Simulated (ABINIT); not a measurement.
# Phonon dispersion of Zr

Zirconium (Zr, space group P6₃/mmc, No. 194), a = 3.232 Å and c = 5.179 Å. Frequencies computed with PBE in ABINIT from force constants that density-functional perturbation theory gave on 3 × 3 × 2 wavevectors, at the computed lattice constants.

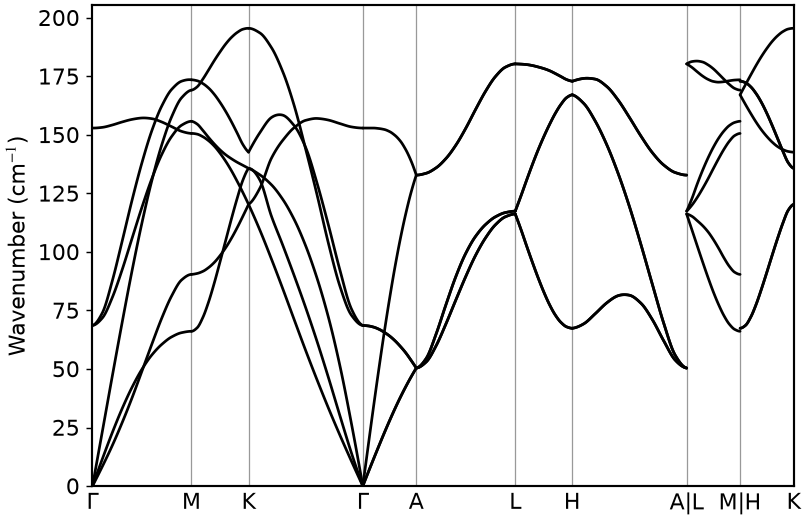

**How many atoms does the primitive cell hold, judging by the number of branches?** Two: there are 6 branches, three for each atom.

**What is the highest frequency on the path, in cm⁻¹ and in meV?** 196 cm⁻¹, which is 24.2 meV.

**Which of the acoustic branches coincide along a line from Γ?** Along Γ–A, for example, the two lowest branches coincide: they are the transverse acoustic pair, which reaches 50.4 cm⁻¹ at A.

**What do the slopes of the acoustic branches at Γ tell?** Next to Γ, towards M, the slopes of the three acoustic branches are 1.4, 1.9 and 3.9 km/s; these are the speeds of sound in that direction.

Wall times in the study that this comes from, which may hold more runs than are used here (ABINIT, PBE, Zr, 2 atoms, k-mesh 12×12×6, cutoff 29 Ha), on shared hosts:

| run | q-mesh | hardware | wall time |
| --- | --- | --- | --- |
| single point | – | 16 MPI ranks of Arm Neoverse V1 | 9.9 s |
| phonons by linear response | 3×3×2 | 16 MPI ranks of Arm Neoverse V1 | 15 min |
| phonon dispersion | 3×3×2 | 1 thread of Arm Neoverse V1 | 0.52 s |

Each time is that of one step. Some steps read the files of earlier runs, which need not all be listed here.
